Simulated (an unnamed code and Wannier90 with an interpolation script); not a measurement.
# Density of states of PbF₂: LDA and G₀W₀

PbF₂, orthorhombic, space group Aea2 (No. 41), a = 6.024 Å, b = 6.004 Å and c = 6.023 Å. LDA levels and G₀W₀ quasiparticle levels, both computed with the unnamed code and interpolated to a dense mesh through Wannier functions; each level is drawn as a Gaussian (σ = 0.21 eV), and only the bands next to the gap are shown, the empty ones as far up as the interpolation can be trusted.

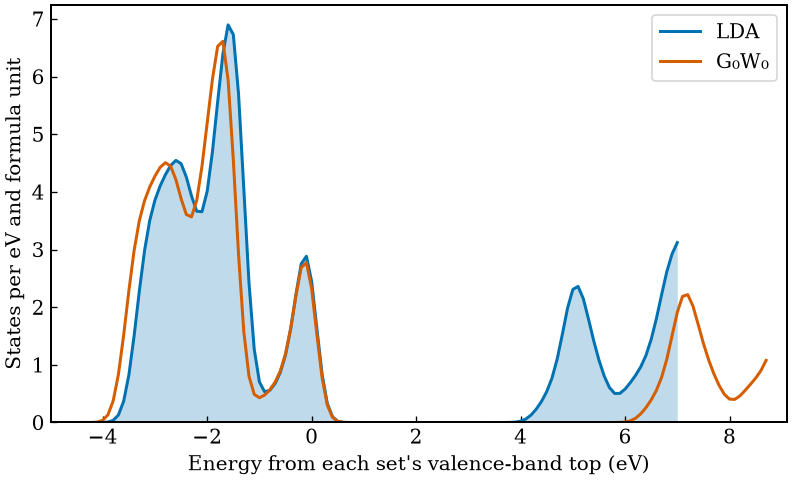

The quasiparticle correction widens the gap from 4.24 to 6.33 eV. The filled bands in the plot are 3.44 eV wide in LDA and 3.64 eV in G₀W₀. Spin–orbit coupling is left out. It splits the 6p states of Pb by over 1 eV, which narrows such gaps, often by several tenths of an eV. With larger bases and denser meshes the G₀W₀ gap would still shift a little. It also depends on the LDA levels that it starts from. Whether PbF₂ takes this structure at room conditions isn't tested here.

Measured cost of this study's runs, whether or not they are used above (LDA, PbF2, 6 atoms), on shared hosts:

| program | run | k-mesh | cutoff | empty bands | screening cutoff | frequencies | hardware | wall time |
| --- | --- | --- | --- | --- | --- | --- | --- | --- |
| unnamed code | G0W0 | 4×4×4 | 420 eV | 409 | 140 eV | contour deformation | 8 threads of Arm Neoverse V2 | 11 min |

Each time is that of one step. Some steps read the files of earlier runs, which need not all be listed here.
